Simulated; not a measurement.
## MnO2: the spin model worked by hand

Given the computed couplings of MnO2, work out by hand what they imply, and check the program's own numbers.

Main program and level: unnamed code; PBEsol with U = 4 eV on Mn d; plane-wave spin-polarised DFT, collinear, default PAW files, exchange couplings from one run's states.

In doubt: couplings from runs with rigid moments are approximate, which bears on exchange couplings and what follows from them.

**1. Starting point**

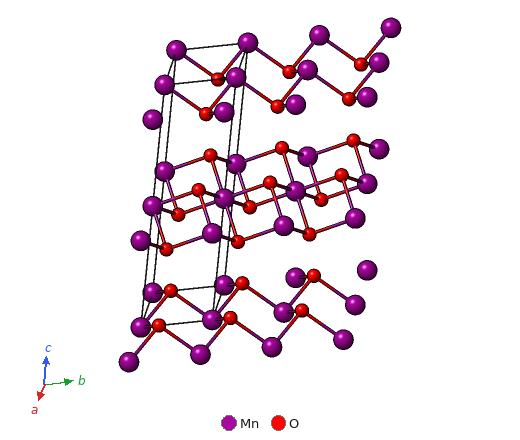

The cell as given, from a free direction (manganese purple, oxygen red). 2×3×1 cells are drawn. Bonds to atoms that aren't drawn are left out. Some periodic images of atoms are drawn too.

Coordinates:

```cif
data_structure
_symmetry_space_group_name_H-M 'P 1'
_symmetry_Int_Tables_number 1
_cell_length_a 2.8550
_cell_length_b 2.8550
_cell_length_c 10.2217
_cell_angle_alpha 90.000
_cell_angle_beta 90.000
_cell_angle_gamma 120.000
_cell_volume 72.15
loop_
_atom_site_label
_atom_site_type_symbol
_atom_site_fract_x
_atom_site_fract_y
_atom_site_fract_z
_atom_site_occupancy
Mn1 Mn 0.00000 0.00000 0.00000 1
Mn2 Mn 0.00000 0.00000 0.50000 1
O3 O 0.33333 0.66667 0.90686 1
O4 O 0.33333 0.66667 0.59314 1
O5 O 0.66667 0.33333 0.09314 1
O6 O 0.66667 0.33333 0.40686 1
```

**2. What the run gave**

Input file input.yaml:

```yaml
crystal:
  lattice:
    - [2.8549554371, 0.0, 0.0]
    - [-1.4274777185, 2.4724639352, 0.0]
    - [0.0, 0.0, 10.2217427273]
  atoms:
    - { symbol: Mn, position: [0.0, 0.0, 0.0], spin: 2.8 }
    - { symbol: Mn, position: [0.0, 0.0, 0.5], spin: 2.8 }
    - { symbol: O, position: [0.33333333, 0.66666667, 0.90685645] }
    - { symbol: O, position: [0.33333333, 0.66666667, 0.59314355] }
    - { symbol: O, position: [0.66666667, 0.33333333, 0.09314355] }
    - { symbol: O, position: [0.66666667, 0.33333333, 0.40685645] }
magnetization:
  spin_polarized: true
kpoints:
  mp_grid: { grid: [12, 12, 4] }
  band_path:
    path:
      - [0.0, 0.0, 0.0]
      - [0.5, 0.0, 0.0]
      - [0.3333333333, 0.3333333333, 0.0]
      - [0.0, 0.0, 0.0]
      - [0.0, 0.0, 0.5]
      - [0.5, 0.0, 0.5]
      - [0.3333333333, 0.3333333333, 0.5]
    npoints: 11
hamiltonian:
  xc: pbesol
  hubbard:
    sites: [{ species: Mn, l: d, u_eff: 4.0, starting_ns: occupation_matrices }]
    projectors: ortho-atomic
scf:
  occupations: { method: fermi_dirac, width: 0.1 }
  lower_state_search: "off"
output:
  write_bands: true
  eigenstates:
    nscf_kmesh: { grid: [12, 12, 4] }
    top_band: c54
    exchange_couplings: { magnetic: [{ species: Mn }], moments: constrained }
checkpoint:
  read: ground.run
```

The run is started by

```
$ dft run input.yaml --threads 4 --pin off --max-ram 8192MiB --backend cpu --events-out ev --progress --plain --runs-dir out
```

Numbers of over 12 decimals in the logs are rounded to 6 here.

Output:

```text
[...]
k-point 0 ↑: bands = [... 23 lower, 5.0940, 5.1014, 5.1014, 5.1127, 5.1247, 5.1247, 5.4232, 9.0087, ... 5 higher]
  k-point 1 ↑: bands = [... 23 lower, 4.8785, 5.1051, 5.1051, 5.1212, 5.1212, 5.2640, 5.4086, 9.0121, ... 5 higher]
  k-point 2 ↑: bands = [... 23 lower, 4.6252, 5.1134, 5.1134, 5.1134, 5.1134, 5.3598, 5.3598, 9.0204, ... 5 higher]
  k-point 56 ↓: bands = [... 23 lower, 3.8228, 9.0463, 9.0463, 9.4754, 9.4754, 9.5454, 9.5454, 10.4426, ... 5 higher]
Occupation matrices written to <dir>
[key lines of the parts left out:]
SCF converged after 13 iterations
Magnetization: 6.0000 μB (30.0000 up, 24.0000 down)
Free energy (F): -9975.368129 eV
Fermi energy:    6.700258 eV
```

Elapsed: 8.5 min, on 4 threads of Intel Xeon Platinum 8259CL at 2.50GHz (Skylake/Cascade Lake), shared host; peak memory 2 GiB; 33 min of CPU time.

This run about the ferromagnetic state, at constrained moments, gave the couplings below. The convention is E = −Σ J_ij e_i·e_j over ordered pairs of unit vectors, so every pair counts twice and J > 0 favours parallel moments. The Mn atoms that carry the moments see the same couplings, so one of them stands for all; s is +1 for neighbours whose moment is parallel in this state and −1 for opposed ones.

```tsv
distance (Å)	neighbours z	s	J (meV)
2.85	6	+1	7.44
4.94	6	+1	0.127
5.11	2	+1	-0.0695
5.71	6	+1	-0.681
```

Shells beyond 5.71 Å are left out: from this cut on the running sum stays, over the next shells, within 2.5 % of the sum out to 11.5 Å, so closeness to the program's value is partly built in; the exercise shows the formula.

**3. Mean-field temperature**

Replace the neighbours of one spin by their thermal mean, ⟨e_j⟩ = s_j m ẑ. Since each pair enters the energy twice, the spin feels E = −h e_z with h = 2 J₀ m and J₀ = Σ z s J. A classical unit vector in this field has m = L(h/k_BT), and the Langevin function starts as L(x) ≈ x/3. A solution with m ≠ 0 first appears where 2 J₀/(3 k_BT) = 1.

| distance (Å) | z × s × J | term (meV) | running J₀ (meV) | 2 J₀/3k_B (K) |
| --- | --- | --- | --- | --- |
| 2.85 | 6 × (+1) × (7.44) | 44.6 | 44.6 | 345 |
| 4.94 | 6 × (+1) × (0.127) | 0.762 | 45.4 | 351 |
| 5.11 | 2 × (+1) × (-0.0695) | -0.139 | 45.3 | 350 |
| 5.71 | 6 × (+1) × (-0.681) | -4.09 | 41.2 | 319 |

With k_B = 0.08617 meV/K: T = 2 × 41.18 / (3 × 0.08617) = 319 K. The program, summing all shells, gives 321 K.

**4. A check against total energies**

The energy of a collinear order is −Σ z s J a spin, with the signs s of that order. Summed by program over every pair out to 11.5 Å, against the free energies of self-consistent runs at a smearing of 0.1 eV (meV a magnetic atom, above «ferro ++»; q in fractions of the reciprocal vectors of the smallest cell):

| typed order | from the couplings | self-consistent | largest moment (μB) |
| --- | --- | --- | --- |
| antiferro q=(0,0,1/2) +−+− | 0.0264 | 0.0253 | 2.77 |
| antiferro +− | 0.0527 | 0.0502 | 2.77 |
| antiferro q=(0,1/2,0) +−+− | 60.9 | 59.9 | 2.68 |

**5. What came out**

| Quantity | Value |
| --- | --- |
| J₀ from the table | 41.2 meV |
| mean-field temperature by hand | 319 K |
| mean-field temperature of the program | 321 K |

The table gives J₀ = 41.2 meV and a mean-field temperature of 319 K, 0.69 % from the program's value. Summed by distance, the neighbours at 2.85 Å support the order most, with 44.6 meV. The negative terms, 2 of 4, work against the order and lower J₀ by 4.23 meV together. The couplings miss the energies of the other orders by up to 5 %; leaving out the last 1 Å of pairs moves the sums by under 0.01 meV. Mean field leaves out fluctuations and overshoots; the program gave no Tyablikov temperature for this state.

**Limits.** In sibling runs with other settings (the kind of rotation and the Hubbard U; 6 of 6 at rigid moments) the mean-field temperature, where this order stays the lowest by its couplings, runs from 374 to 448 K; it is not, or not firmly, in 4 (U = 0, U = 1.6 eV on Mn d, U = 2.8 eV on Mn d and U = 6.4 eV on Mn d). This exercise is set only for crystals whose listed pairs give the program's mean-field value within 4 %, so that agreement is no test of the method. Temperatures are for classical spins of fixed length. The cell is a computed entry of a database, at its computed volume; whether it is the phase that this substance takes at low temperature was not checked, so the results belong to this structure alone. Left out of this account: 5 Monte Carlo runs that failed a check (kept pairs that miss the full mean field or do not join the spins in all directions, a cold end out of equilibrium, or a doubtful anisotropy). The program's own search for lower states was off in the run that this rests on.

[Logs and program files are shortened in this print: banners, set-up blocks, solver, clock and traceback lines can be left out without a mark of their own.]

[Logs are printed without paths, hosts, clocks, repeated set-up lines and the standing remarks that a program may print on its own settings, such as how far it seeks lower states.]

[Hosts, paths, dates, database ids (printed as entryN), source tags and the programs' standing remarks are cut or masked in the printed files.]

[Where a cell is said to come from a database of computed structures, the database is the Materials Project.]
